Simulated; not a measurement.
# TbBr3: from a guess to a relaxed structure

The task: take a trial cell of TbBr3 to zero force and stress.

Method: DFT PBE, scalar-relativistic, plane waves, PAW; 4f electrons in the core of a trivalent norm-conserving potential.

### 1 Starting point

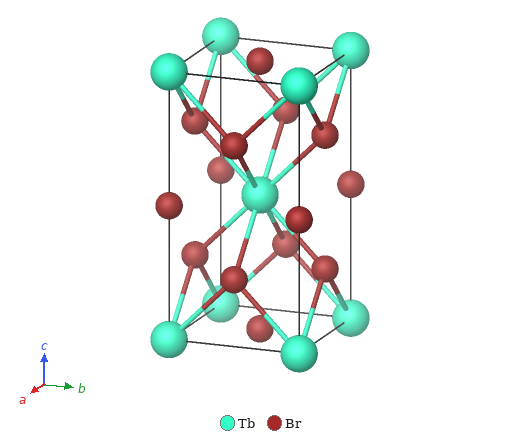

The starting structure, seen slightly off an axis (terbium teal, bromine red). Atoms on the faces are drawn again on the opposite ones. The cell drawn here is the conventional one.

As a file:

```cif
data_structure
_symmetry_space_group_name_H-M 'P 1'
_symmetry_Int_Tables_number 1
_cell_length_a 6.6102
_cell_length_b 6.6102
_cell_length_c 6.6102
_cell_angle_alpha 131.610
_cell_angle_beta 131.610
_cell_angle_gamma 70.845
_cell_volume 158.14
loop_
_atom_site_label
_atom_site_type_symbol
_atom_site_fract_x
_atom_site_fract_y
_atom_site_fract_z
_atom_site_occupancy
Tb1 Tb 0.00000 0.00000 0.00000 1
Br1 Br 0.75000 0.25000 0.50000 1
Br2 Br 0.25000 0.75000 0.50000 1
Br3 Br 0.50000 0.50000 0.00000 1
```

Recipe of the guess: species swapped into a database cell of Tb3Pr (I4/mmm, No. 139), with Br on the Tb sites and Tb on the Pr sites. The dimensions are guesses.

### 2 Probe: one point on a coarse mesh

input.yaml

```yaml
crystal:
  lattice:
    - [-2.70912712, 2.70912712, 5.38663933]
    - [2.70912712, -2.70912712, 5.38663933]
    - [2.70912712, 2.70912712, -5.38663933]
  atoms:
    - { symbol: Tb, position: [0.0, 0.0, 0.0] }
    - { symbol: Br, position: [0.75, 0.25, 0.5] }
    - { symbol: Br, position: [0.25, 0.75, 0.5] }
    - { symbol: Br, position: [0.5, 0.5, 0.0] }
basis:
  ecutwfc: 690
kpoints:
  mp_grid: { grid: [4, 4, 4] }
hamiltonian:
  xc: pbe
  pseudopotentials:
    kind: paw
    paw: { Tb: "pseudopotentials/pbe/nc/lanthanide_3plus/Tb.nc.paw" }
scf:
  occupations: { method: gaussian, width: 0.1 }
  lower_state_search: "off"
output:
  forces: true
  stress: true
  eigenvalues: true
```

On the command line:

```sh
> dft run input.yaml --threads 1 --pin off --max-ram 2560MiB --backend cpu --events-out ev --progress --plain --runs-dir out
```

Output, cut to the lines that bear on the results:

```text
[...]
SCF converged after 10 iterations
Free energy (F): -9512.689789 eV
[...]
E sigma→0 (E₀):  -9512.689789 eV
Fermi energy:    2.887950 eV
[...]
--- Forces (eV/Å), atoms counted from 1 ---
  atom   1  Tb     0.00000000     0.00000000     0.00000000
  atom   2  Br    -0.00000000     0.00000000     0.00000000
  atom   3  Br     0.00000000    -0.00000000     0.00000000
  atom   4  Br     0.00000000    -0.00000000    -0.00000000
[...]
--- Stress (GPa, compression-positive) ---
       -7.595018      -0.000000       0.000000
       -0.000000      -7.595018      -0.000000
        0.000000      -0.000000      -9.883168
  P = ⅓ Tr σ = -8.3577 GPa (-83.577 kbar)
--- Band table (eV; the first three rows and the last of 13) ---
  k-point 0: bands = ["-46.2287", "-22.6500", "-22.6500", "-22.6048", "-10.8688", "-10.3167", "-10.3135", "0.3576", "0.6798", "0.6798", "0.9504", "1.0722", "1.0722", "2.3457", "2.3457", "2.4386", "3.2487", "3.9471", "4.0750", "4.4805"]
[...]
```

It took 14 s on 1 thread of Arm Neoverse N1, shared host; peak memory 0.49 GiB.

From the probe: pressure -8.4 GPa, largest force 0.00 eV/Å, gap on this mesh 0.74 eV. A cheap, loose relaxation comes first.

[end of part 1 of 3]
